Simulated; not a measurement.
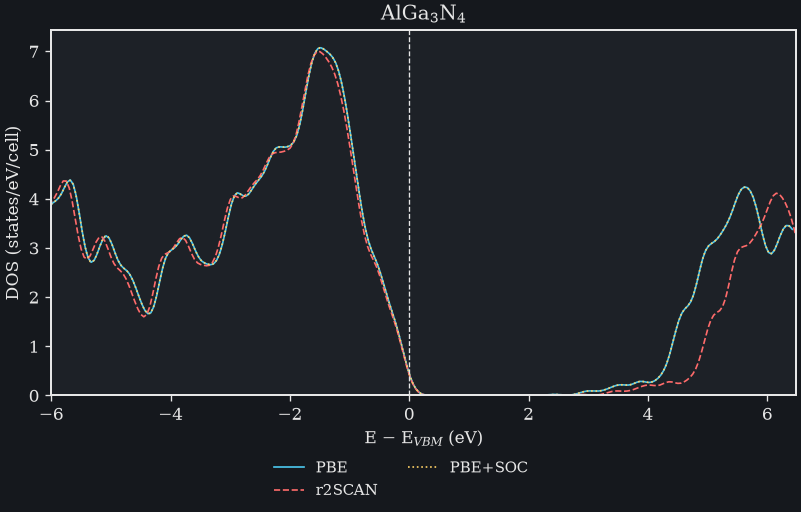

Total densities of states of AlGa$_{3}$N$_{4}$, space group Pm (No. 6), 8 atoms in the cell, by three methods on the same cell. The curves are built from the levels of the k mesh with Gaussians 0.3 eV wide, which also blur the band edges. Each is counted from its own valence-band top.

What changes from one method to the other?

Answer. PBE gives a gap of 2.43 eV, r2SCAN gives a gap of 2.89 eV and PBE+SOC gives a gap of 2.43 eV.

Settings. PBE: DFT, PBE, plane waves, PAW, no spin polarisation, 6×8×6 k mesh, 420 eV cutoff, Fermi-Dirac smearing of 0.02 eV. r2SCAN: DFT, r2SCAN, plane waves, PAW, no spin polarisation, 6×8×6 k mesh, 500 eV cutoff. PBE+SOC: DFT, PBE with spin-orbit coupling, plane waves, PAW, 6×8×6 k mesh, 420 eV cutoff.

Run times: 3 timed runs behind this (inputs of 8 atoms) took 14 to 72 s of wall time each, on 4 threads of Arm Neoverse V1. The hosts were shared with other jobs. The program was a development build.
